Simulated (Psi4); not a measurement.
# TPSS/def2-TZVPP run of CH3F (fluoromethane)

Aim: the energy change on altering one bond length of CH3F (fluoromethane) at TPSS/def2-TZVPP, from 2 runs. 

The results are computed with Psi4 1.11.

2 further runs of the same task are left out: 2 set aside as unsound or not needed. Runs told in other sessions of the task aren't counted.

**Measured values to compare with.**

From NIST CCCBDB, for the gas: dipole moment 1.85 D.

The runs below are set against these values where they give the same quantity.

## Step 1: The system as given

CH3F has 5 atoms, charge 0, and is taken as a singlet. As SMILES, `CF`. Geometry: relaxed at PBE0-D4/def2-TZVP.

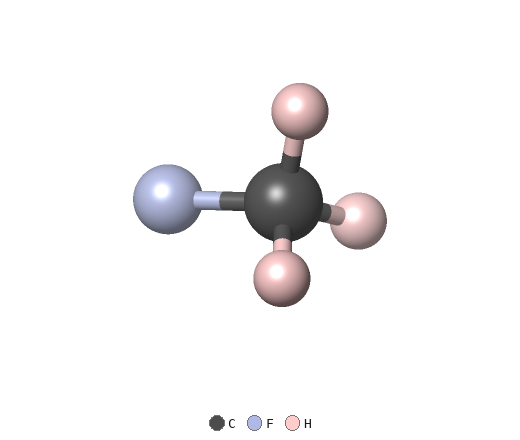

Viewed from a chosen angle; carbon dark grey, fluorine light blue, hydrogen pink.

## Step 2: The energy at TPSS/def2-TZVPP

File input.json:

```json
{
 "schema_name": "qcschema_input",
 "schema_version": 1,
 "molecule": {
  "schema_name": "qcschema_molecule",
  "schema_version": 2,
  "symbols": ["C", "F", "H", "H", "H"],
  "geometry": [-0.09580911, 0.06217199, 0.01473986, 2.06754935, -1.34265041, -0.31860782, -1.73609139, -1.18466931, -0.10960412, -0.1980433, 1.504222, -1.45886857, -0.03741658, 0.96092573, 1.87215167],
  "molecular_charge": 0,
  "molecular_multiplicity": 1,
  "fix_symmetry": "c1"
 },
 "driver": "energy",
 "model": {
  "method": "tpss",
  "basis": "def2-TZVPP"
 },
 "keywords": {
  "puream": true,
  "e_convergence": 1e-09,
  "d_convergence": 1e-08,
  "scf_type": "pk",
  "dft_radial_points": 99,
  "dft_spherical_points": 590,
  "scf_properties": ["MAYER_INDICES", "WIBERG_LOWDIN_INDICES", "DIPOLE"]
 }
}
```

Started as:

```sh
$ psi4 --qcschema input.json -n 1 --memory 1600MB
```

stdout:

```text
[...]
  Running in c1 symmetry.
[...]
  Nuclear repulsion =   37.451250130287569
[...]
  Multiplicity = 1
[...]
  Nalpha       = 9
  Nbeta        = 9
[...]
    Number of basis functions: 104
[...]
   @RKS iter   1:  -139.65972135714509   -2.68094e-01   5.60167e-03 DIIS/ADIIS
[...]
   @RKS iter  10:  -139.81827872127570   -6.53699e-13   1.80408e-09 DIIS
[...]
    Orbital Energies [Eh]
    ---------------------
    Doubly Occupied:
       1A    -24.388718     2A    -10.056757     3A     -1.114760
       4A     -0.647887     5A     -0.441643     6A     -0.434208
       7A     -0.434190     8A     -0.297975     9A     -0.297966
[...]
  @RKS Final Energy:  -139.81827872127570
   => Energetics <=
    Nuclear Repulsion Energy =             37.4512501302875691
    One-Electron Energy =                -266.6518327818656644
    Two-Electron Energy =                 106.4164266906863929
    DFT Exchange-Correlation Energy =     -17.0341227603839975
    Empirical Dispersion Energy =           0.0000000000000000
    VV10 Nonlocal Energy =                  0.0000000000000000
    Total Energy =                       -139.8182787212757034
[...]
 Multipole Moments:
 ------------------------------------------------------------------------------------
     Multipole            Electronic (a.u.)      Nuclear  (a.u.)        Total (a.u.)
 ------------------------------------------------------------------------------------
 L = 1.  Multiply by 2.5417464519 to convert [e a0] to [Debye]
 Dipole X            :          2.5019007           -3.0609235           -0.5590228
 Dipole Y            :         -1.6248466            1.9878344            0.3629878
 Dipole Z            :         -0.3854906            0.4716312            0.0861406
 Magnitude           :                                                    0.6720765
[...]
```

The result, in JSON:

```text
{
 "driver": "energy",
 "model": {
  "method": "tpss",
  "basis": "def2-TZVPP"
 },
 "success": true,
 "return_result": -139.8182787212757,
 "properties": {
  "calcinfo_nbasis": 104,
  "calcinfo_nmo": 104,
  "calcinfo_nalpha": 9,
  "calcinfo_nbeta": 9,
  "calcinfo_natom": 5,
  "nuclear_repulsion_energy": 37.45125013028757,
  "return_energy": -139.8182787212757,
  "scf_one_electron_energy": -266.65183278186566,
  "scf_two_electron_energy": 106.4164266906864,
  "scf_xc_energy": -17.034122760383998,
  "scf_dipole_moment": [-0.5590228219235538, 0.3629877855124859, 0.086140637365338],
  "scf_total_energy": -139.8182787212757,
  "scf_iterations": 10
 }
}
```

It took 47 s on 1 thread of Intel Xeon Platinum 8259CL at 2.50GHz (Skylake/Cascade Lake), shared host; peak memory 0.69 GiB.

## Step 3: The distorted shape: energy and forces at TPSS/def2-TZVPP

File ch3f.xyz:

```xyz
5
CH3F
C     -0.034471    -0.196017     0.241726
F      1.110329    -0.939417     0.065326
H     -0.902471    -0.855817     0.175926
H     -0.104800     0.796000    -0.772000
H     -0.003571     0.279583     1.224626
```

File run_ase.py:

```python
import numpy as np
from ase.calculators.psi4 import Psi4
from ase.io import read

atoms = read('ch3f.xyz')
calc = Psi4(atoms=atoms, method='tpss', basis='def2-TZVPP', memory='1600MB', num_threads=1, charge=0, multiplicity=1, label='calc')
calc.psi4.set_options({'puream': True, 'e_convergence': 1e-09, 'd_convergence': 1e-08, 'scf_type': 'pk', 'dft_radial_points': 99, 'dft_spherical_points': 590})
atoms.calc = calc

forces = atoms.get_forces()
print(f'energy: {atoms.get_potential_energy():.6f} eV')
print('forces / eV A^-1')
print(np.round(forces, 5))
```

Started as:

```sh
$ python run_ase.py
```

calc.dat:

```text
[...]
  Running in c1 symmetry.
[...]
  Nuclear repulsion =   36.431437655042977
[...]
  Multiplicity = 1
[...]
  Nalpha       = 9
  Nbeta        = 9
[...]
    Number of basis functions: 104
[...]
   @RKS iter   1:  -139.62813674398899   -3.05792e-01   5.40224e-03 ADIIS/DIIS
[...]
   @RKS iter  10:  -139.78359643900470   -1.60014e-11   5.93886e-09 DIIS
[...]
    Orbital Energies [Eh]
    ---------------------
    Doubly Occupied:
       1A    -24.399848     2A    -10.085925     3A     -1.123359
       4A     -0.635923     5A     -0.448518     6A     -0.440562
       7A     -0.409651     8A     -0.305028     9A     -0.287039
[...]
  @RKS Final Energy:  -139.78359643900470
   => Energetics <=
    Nuclear Repulsion Energy =             36.4314376550429770
    One-Electron Energy =                -264.5654220017690363
    Two-Electron Energy =                 105.2863309241001275
    DFT Exchange-Correlation Energy =     -16.9359430163787543
    Empirical Dispersion Energy =           0.0000000000000000
    VV10 Nonlocal Energy =                  0.0000000000000000
    Total Energy =                       -139.7835964390046968
[...]
 Multipole Moments:
 ------------------------------------------------------------------------------------
     Multipole            Electronic (a.u.)      Nuclear  (a.u.)        Total (a.u.)
 ------------------------------------------------------------------------------------
 L = 1.  Multiply by 2.5417464519 to convert [e a0] to [Debye]
 Dipole X            :          2.5492908           -3.0752392           -0.5259484
 Dipole Y            :         -1.9424728            2.1897627            0.2472899
 Dipole Z            :         -0.0822238            0.2652844            0.1830607
 Magnitude           :                                                    0.6093318
[...]
  -Total Gradient:
     Atom            X                  Y                   Z
    ------   -----------------  -----------------  -----------------
       1        0.005842290354    -0.050745656941     0.049863596496
       2       -0.002456315480     0.000111720442     0.001988041442
       3        0.000947281850    -0.002103791032     0.005739844434
       4       -0.002764910466     0.058006766750    -0.060429183204
       5       -0.001569436769    -0.005268048311     0.002837561778
[...]
```

Standard output:

```text
energy: -3803.705403 eV
forces / eV A^-1
[[-0.30042  2.60945 -2.56409]
 [ 0.12631 -0.00574 -0.10223]
 [-0.04871  0.10818 -0.29515]
 [ 0.14218 -2.98283  3.10739]
 [ 0.0807   0.27089 -0.14591]]
```

Wall time 55 s (1 thread of Intel Xeon Platinum 8259CL at 2.50GHz (Skylake/Cascade Lake), shared host); peak memory 0.7 GiB.

## Step 4: Outcome

At TPSS/def2-TZVPP:

| quantity | value |
| --- | --- |
| first shape: total energy | -139.81828 Eh |
| first shape: dipole moment | 1.71 D |
| first shape: HOMO energy | -8.11 eV |
| first shape: LUMO energy | 1.11 eV |
| first shape: HOMO–LUMO gap | 9.22 eV |
| distorted shape: total energy | -139.78360 Eh |
| distorted shape: dipole moment | 1.55 D |
| distorted shape: HOMO energy | -7.81 eV |
| distorted shape: LUMO energy | 0.05 eV |
| distorted shape: HOMO–LUMO gap | 7.87 eV |
| distorted shape: largest force on an atom | 4.310 eV/Å |
| energy change with the C1–H4 bond stretched from 1.092 to 1.420 Å | 0.944 eV |

**Reading.** With the C1–H4 bond stretched from 1.092 to 1.420 Å the energy rises by 0.94 eV (21.8 kcal/mol). The first shape isn't relaxed at this level, so the change isn't measured from a minimum. Experiment gives 1.85 D for the dipole moment (NIST CCCBDB), so the computed value is 0.14 D (8 %) too low.
